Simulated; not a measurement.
# Ni: searching below the plain SCF

Aim: test whether Ni has a self-consistent state below the best one that plain SCF starts reached, by the runs listed below. The cell (2 atoms) is Ni in its experimental structure (space group Fm-3m, primitive cell doubled). Source: COD entry 2102302; the sample's temperature and pressure aren't taken into account.

Computed with an electronic-structure code (DFT PBE, PAW, plane waves, scalar-relativistic, unless a step's input says otherwise).

### 1 The starting structure

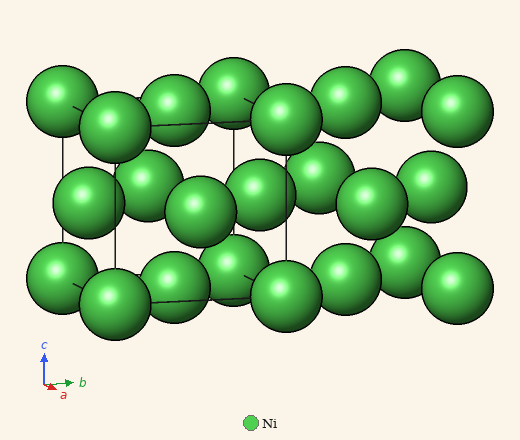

The starting structure, seen slightly off an axis (nickel green). 1×2×1 cells are drawn. Atoms on the faces are drawn again on the opposite ones. The cell drawn here is the conventional one.

Coordinates:

```
Ni
1.0
     0.00000   -1.76775   -1.76775
    -3.53550   -1.76775   -1.76775
     0.00000    1.76775   -1.76775
Ni
2
Direct
  0.00000 0.00000 0.00000
  0.00000 0.50000 0.50000
```

Atoms are counted from 1 in the order of input.yaml (Ni2 and so on).

Known so far: 8 plain starts ended in 3 states. The lowest came from “spin on, no moments given (the program may seed its own), plain SCF”: ferromagnetic, site moments Ni1 0.69, Ni2 0.69 μB, total 1.31 μB per cell, no gap on the k-mesh, free energy -11679.4534 eV.

Runs to come: parallel moments, default search for lower states; opposed moments +-, default search for lower states; the moments typed in its input, symmetry off, plain SCF; the moments typed in its input, standard search for lower states.

A plain SCF has the search for lower states switched off and ends at the first converged state. The default search runs further SCF cycles only where the state itself hints at a lower one. The standard and full searches may also try other magnetic orders and fillings, and need not reach the lowest state. With a search on, the program may also reshape the start on open shells. 

Moments by site are taken inside atomic spheres; the rest lies between them.

### 2 Parallel moments, default search for lower states

input.yaml reads:

```yaml
crystal:
  lattice:
    - [0.0, -1.76775, -1.76775]
    - [-3.5355, -1.76775, -1.76775]
    - [0.0, 1.76775, -1.76775]
  atoms:
    - { symbol: Ni, position: [0.0, 0.0, 0.0], spin: 2.0 }
    - { symbol: Ni, position: [0.0, 0.5, 0.5], spin: 2.0 }
magnetization:
  spin_polarized: true
hamiltonian:
  xc: pbe
  pseudopotentials: { kind: paw }
basis:
  ecutwfc: 420
kpoints:
  mp_grid: { grid: [15, 9, 12] }
scf:
  occupations: { method: fermi_dirac, width: 0.05 }
output:
  forces: true
  stress: true
  write_density: true
  write_potential: true
  elf: true
  volumetric_format: npy
```

Started as:

```console
$ dft run input.yaml --threads 2 --pin off --max-ram 5120MiB --backend cpu --events-out ev --progress --plain --runs-dir out
```

Log (excerpt; [...] marks lines left out):

```text
Warning: crystal.symmetry: narrowed to the stabiliser of the k-point mesh — unitary ops 32 → 8; excluded 24 operations that carry a point of the 15×9×12 mesh (shift [0, 0, 0]) off the mesh (the run samples exactly the mesh kpoints.mp_grid names, as under crystal.symmetry.detect: false, [...]
Pseudopotentials: kind: paw
Pseudopotential: Ni, paw, valence charge 18, recommended cutoff 420 eV (normal), Ni.paw
Functional definition: PBE
[...]
Crystal: 2 atoms, lattice volume = 22.096 Å³
Basis set: ecut = 420 eV, 403 PW (Γ), exchange–correlation on 36×60×36 points (8 copies of the dense FFT grid, shifted against one another)
Bands: 24, of which v1, the nominal top of the filled ones, is band 18 counted from 1 (17 counted from 0)
Symmetry: 8 space group operations
k-points: 476 of 1620
[...]
Starting moments: Σ|m| = 4 μB on 2 of 2 sites
[...]
SCF iter   1: F=—  HF=-11678.273719 eV  |F-HF|=—  |Δ(HF+E_count)|=         —  Δρ=1.65e-1 (↑1.65e-1 ↓8.77e-2)  dr2=1.08e0  dr2_m=3.12e0  M=1.881 μB ∫|m|=2.032 μB  β_m=0.30  ethr=3.00e-3  ⟨swp⟩=1.0  Hψ=114810  notcnv=0
[...]
SCF iter   9: F=-11679.453416 eV  HF=-11679.453416 eV  |F-HF|=5.82e-11  |Δ(HF+E_count)|=   4.43e-8  Δρ=1.16e-6 (↑4.94e-7 ↓1.16e-6)  dr2=7.77e-11  dr2_m=4.78e-11  M=1.307 μB ∫|m|=1.494 μB  ethr=2.57e-10  ⟨swp⟩=9.0  Hψ=141350  notcnv=0
[...]
SCF converged after 9 iterations
Magnetization: 1.3066 μB (18.6533 up, 17.3467 down)
Absolute magnetization: 1.4956 μB (∫|ρ↑−ρ↓|, with the PAW one-centre terms)
Spin contamination: 0.0150 ħ² per cell (⟨S²⟩ above its minimum at these occupations)
Per-site moments (μB) at R_I (Å): [(0.693206417532176, 1.0312401102650786), (0.6932064175321757, 1.0312401102650786)]
Free energy (F): -11679.453416 eV
[...]
E sigma→0 (E₀):  -11679.439298 eV
Entropy (-TS):   -0.028236 eV (-14.118 meV/atom)
Fermi energy:    17.841503 eV
[... 29 lines left out: energy terms, forces, stress, bands ...]
```

Run time: 34 s. Hardware: 2 threads of Arm Neoverse V1, shared host; peak memory 0.66 GiB.

This is the state of step 1 again (ferromagnetic), after 9 iterations.

### 3 Opposed moments +-, default search for lower states

input.yaml: that of step 2 with these lines changed.

```diff
@@ -7,3 +7,3 @@
     - { symbol: Ni, position: [0.0, 0.0, 0.0], spin: 2.0 }
-    - { symbol: Ni, position: [0.0, 0.5, 0.5], spin: 2.0 }
+    - { symbol: Ni, position: [0.0, 0.5, 0.5], spin: -2.0 }
 magnetization:
@@ -22,5 +22 @@
   stress: true
-  write_density: true
-  write_potential: true
-  elf: true
-  volumetric_format: npy
```

Started as:

```console
$ dft run input.yaml --threads 2 --pin off --max-ram 5120MiB --backend cpu --events-out ev --progress --plain --runs-dir out
```

Log (excerpt; [...] marks lines left out):

```text
Warning: crystal.symmetry: narrowed to the stabiliser of the k-point mesh — unitary ops 16 → 4; excluded 12 operations that carry a point of the 15×9×12 mesh (shift [0, 0, 0]) off the mesh (the run samples exactly the mesh kpoints.mp_grid names, as under crystal.symmetry.detect: false, [...]
[... 11 lines as in an earlier run ...]
Symmetry: 4 space group operations
[... 5 lines as in an earlier run ...]
Starting moments: Σ|m| = 4 μB on 2 of 2 sites
[... 2 lines as in an earlier run ...]
spin-down is spin-up translated by (0, 0.5, 0.5): one eigenproblem is solved per k-point and the antiferromagnetic symmetry of the starting moments is kept exactly by this SCF (crystal.symmetry.spin_inversion_symmetry: false solves both channels; [...]
SCF iter   1: F=—  HF=-11678.456625 eV  |F-HF|=—  |Δ(HF+E_count)|=         —  Δρ=2.06e-1 (↑2.06e-1 ↓2.06e-1)  dr2=1.02e0  dr2_m=8.19e0  M=0.000 μB ∫|m|=1.079 μB  β_m=0.30  ethr=2.84e-3  ⟨swp⟩=1.1  Hψ=58132  notcnv=0
[...]
Starting moments: Σ|m| = 4 μB on 2 of 2 sites; this step starts from the density that it was given
[...]
SCF iter   3: F=-11679.453416 eV  HF=-11679.453416 eV  |F-HF|=1.38e-10  |Δ(HF+E_count)|=   6.90e-9  Δρ=7.77e-7 (↑7.77e-7 ↓2.78e-7)  dr2=1.56e-10  dr2_m=3.28e-11  M=-1.307 μB ∫|m|=1.494 μB  ethr=1.78e-11  ⟨swp⟩=2.0  Hψ=66518  notcnv=0
[...]
the run went on to a lower state, not held to the crystal's whole symmetry: an SCF along what the orbitals of the run's state read of its open shells (or to have them read: on a GPU, or by another smearing), with the run's symmetry operations kept and the antiferromagnet's [...]
WARN: the starting moments were not kept: 1 of 2 ended reversed and 1 kept their direction, counting a site from 0.1 of the cell's largest site moment. The largest reversed, site 0 (counted from 0, in the order of the report's site_moments_mub), started with +2.0 μB and closes at -6.9e-1 [...]
SCF converged after 3 iterations
Magnetization: -1.3066 μB (17.3467 up, 18.6533 down)
Absolute magnetization: 1.4956 μB (∫|ρ↑−ρ↓|, with the PAW one-centre terms)
Spin contamination: 0.0150 ħ² per cell (⟨S²⟩ above its minimum at these occupations)
Per-site moments (μB) at R_I (Å): [(-0.6932066554142652, 1.0312401102650786), (-0.6932045900952305, 1.0312401102650786)]
Free energy (F): -11679.453416 eV
[...]
E sigma→0 (E₀):  -11679.439298 eV
Entropy (-TS):   -0.028237 eV (-14.118 meV/atom)
Fermi energy:    17.841502 eV
[... 29 lines left out: energy terms, forces, stress, bands ...]
```

Wall time 4.2 min (2 threads of Arm Neoverse V1, shared host); peak memory 1.8 GiB.

The run ends in the same state as step 1 (ferromagnetic); it took 28 iterations.

### 4 The moments typed in its input, symmetry off, plain SCF

input.yaml: that of step 3 with these lines changed.

```diff
@@ -7,3 +7,4 @@
     - { symbol: Ni, position: [0.0, 0.0, 0.0], spin: 2.0 }
-    - { symbol: Ni, position: [0.0, 0.5, 0.5], spin: -2.0 }
+    - { symbol: Ni, position: [0.0, 0.5, 0.5], spin: 2.0 }
+  symmetry: { detect: false, time_reversal: true }
 magnetization:
@@ -19,2 +20,3 @@
   occupations: { method: fermi_dirac, width: 0.05 }
+  lower_state_search: "off"
 output:
@@ -22 +24,5 @@
   stress: true
+  write_density: true
+  write_potential: true
+  elf: true
+  volumetric_format: npy
```

Started as:

```console
$ dft run input.yaml --threads 2 --pin off --max-ram 5120MiB --backend cpu --events-out ev --progress --plain --runs-dir out
```

Log (excerpt; [...] marks lines left out):

```text
[... 11 lines as in an earlier run ...]
Symmetry: 1 space group operations
k-points: 811 of 1620 (time reversal used)
[... 4 lines as in an earlier run ...]
Starting moments: Σ|m| = 4 μB on 2 of 2 sites
[... 2 lines as in an earlier run ...]
[...]
SCF iter   1: F=—  HF=-11678.904829 eV  |F-HF|=—  |Δ(HF+E_count)|=         —  Δρ=1.27e-1 (↑1.14e-1 ↓1.27e-1)  dr2=2.49e-2  dr2_m=2.93e0  M=1.872 μB ∫|m|=2.089 μB  β_m=0.30  ethr=6.93e-5  ⟨swp⟩=1.0  Hψ=195714  notcnv=0
[...]
spin-set hold released at iteration 1 (the charge has settled, or the pull on large starting moments outlasts its swing): the magnetisation degrees of freedom join the quasi-Newton model from the next iteration; the mixer history was flushed
[...]
SCF iter  11: F=-11679.453416 eV  HF=-11679.453416 eV  |F-HF|=2.65e-9  |Δ(HF+E_count)|=   1.22e-9  Δρ=6.81e-6 (↑2.25e-6 ↓6.81e-6)  dr2=4.72e-9  dr2_m=1.55e-9  M=1.307 μB ∫|m|=1.494 μB  ethr=2.78e-10  ⟨swp⟩=6.5  Hψ=237587  notcnv=0
[...]
SCF converged after 11 iterations
Magnetization: 1.3066 μB (18.6533 up, 17.3467 down)
Absolute magnetization: 1.4956 μB (∫|ρ↑−ρ↓|, with the PAW one-centre terms)
Spin contamination: 0.0150 ħ² per cell (⟨S²⟩ above its minimum at these occupations)
Per-site moments (μB) at R_I (Å): [(0.6932079290948109, 1.0312401102650786), (0.6932034702473047, 1.0312401102650786)]
Free energy (F): -11679.453416 eV
[...]
E sigma→0 (E₀):  -11679.439298 eV
Entropy (-TS):   -0.028236 eV (-14.118 meV/atom)
Fermi energy:    17.841531 eV
[... 29 lines left out: energy terms, forces, stress, bands ...]
```

Run time: 1.9 min. Hardware: 2 threads of Arm Neoverse V1, shared host; peak memory 0.96 GiB.

This is the state of step 1 again (ferromagnetic), after 11 iterations.

### 5 The moments typed in its input, standard search for lower states

input.yaml: that of step 4 with these lines changed.

```diff
@@ -8,3 +8,2 @@
     - { symbol: Ni, position: [0.0, 0.5, 0.5], spin: 2.0 }
-  symmetry: { detect: false, time_reversal: true }
 magnetization:
@@ -20,3 +19,3 @@
   occupations: { method: fermi_dirac, width: 0.05 }
-  lower_state_search: "off"
+  lower_state_search: standard
 output:
@@ -24,5 +23 @@
   stress: true
-  write_density: true
-  write_potential: true
-  elf: true
-  volumetric_format: npy
```

Started as:

```console
$ dft run input.yaml --threads 2 --pin off --max-ram 5120MiB --backend cpu --events-out ev --progress --plain --runs-dir out
```

Log (excerpt; [...] marks lines left out):

```text
[... 1 line as in an earlier run ...]
the run goes by scf.lower_state_search standard: where its kind and settings allow, a search for a lower-energy state can add stability tests and further SCF calculations, which can take several times, in some runs tens of times, as long as the SCF (see the manual's entry of the key); [...]
[... 17 lines as in an earlier run ...]
Starting moments: Σ|m| = 4 μB on 2 of 2 sites
[... 3 lines as in an earlier run ...]
SCF iter   1: F=—  HF=-11678.273719 eV  |F-HF|=—  |Δ(HF+E_count)|=         —  Δρ=1.65e-1 (↑1.65e-1 ↓8.77e-2)  dr2=1.08e0  dr2_m=3.12e0  M=1.881 μB ∫|m|=2.032 μB  β_m=0.30  ethr=3.00e-3  ⟨swp⟩=1.0  Hψ=114810  notcnv=0
[...]
SCF iter   9: F=-11679.453416 eV  HF=-11679.453416 eV  |F-HF|=5.82e-11  |Δ(HF+E_count)|=   4.43e-8  Δρ=1.16e-6 (↑4.94e-7 ↓1.16e-6)  dr2=7.77e-11  dr2_m=4.77e-11  M=1.307 μB ∫|m|=1.494 μB  ethr=2.57e-10  ⟨swp⟩=2.7  Hψ=79420  notcnv=0
[...]
SCF converged after 9 iterations
Magnetization: 1.3066 μB (18.6533 up, 17.3467 down)
Absolute magnetization: 1.4956 μB (∫|ρ↑−ρ↓|, with the PAW one-centre terms)
Spin contamination: 0.0150 ħ² per cell (⟨S²⟩ above its minimum at these occupations)
Per-site moments (μB) at R_I (Å): [(0.6932064191160132, 1.0312401102650786), (0.6932064191160129, 1.0312401102650786)]
Free energy (F): -11679.453416 eV
[...]
E sigma→0 (E₀):  -11679.439298 eV
Entropy (-TS):   -0.028236 eV (-14.118 meV/atom)
Fermi energy:    17.841503 eV
[... 24 lines left out: energy terms, forces, stress ...]
```

It took 28 s on 2 threads of Arm Neoverse V1, shared host; peak memory 0.64 GiB.

The run ends in the same state as step 1 (ferromagnetic); it took 9 iterations.

### 6 Comparing the starts

```tsv
step	iterations	state	moments of Ni1 Ni2 (μB)	total (μB)	gap (eV)	pressure (GPa)	above lowest (meV/atom)
1	11	1	0.69 0.69	1.31	none	-2.6	0.0
2	9	1	0.69 0.69	1.31	none	-2.6	0.0
3	28	1	-0.69 -0.69	-1.31	none	-2.6	0.0
4	11	1	0.69 0.69	1.31	none	-2.6	0.0
5	9	1	0.69 0.69	1.31	none	-2.6	0.0
```

States are numbered from the lowest. Starts by step: 2 parallel moments, default search for lower states; 3 opposed moments +-, default search for lower states; 4 the moments typed in its input, symmetry off, plain SCF; 5 the moments typed in its input, standard search for lower states. Step 1 is the best of the earlier plain starts.

The 4 runs of this session took 7.2 min in all, from 28 s to 4.2 min each.

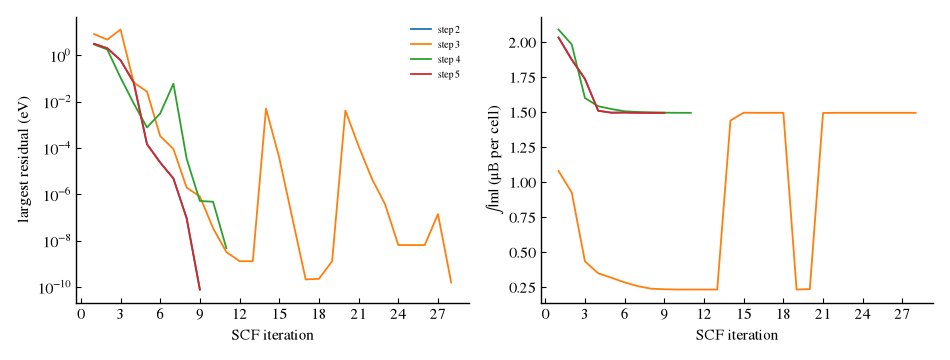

Residual and absolute moment along the iterations.

### 7 Outcome

| quantity | value |
| --- | --- |
| distinct states | 1 from 5 converged runs, the best start of step 1 counted |
| lowest state | ferromagnetic |
| its moments | Ni1 0.69, Ni2 0.69 μB |
| total moment | 1.31 μB per cell |
| gap on the k-mesh | none |
| pressure | -2.6 GPa |
| largest force | 0.000 eV/Å |

**Reading.** No run goes below the best plain start. 5 runs converged, all to one state. The search isn't exhaustive: larger magnetic cells and non-collinear orders weren't tried. The mesh has less symmetry than the lattice, which lowers the symmetry of the run.
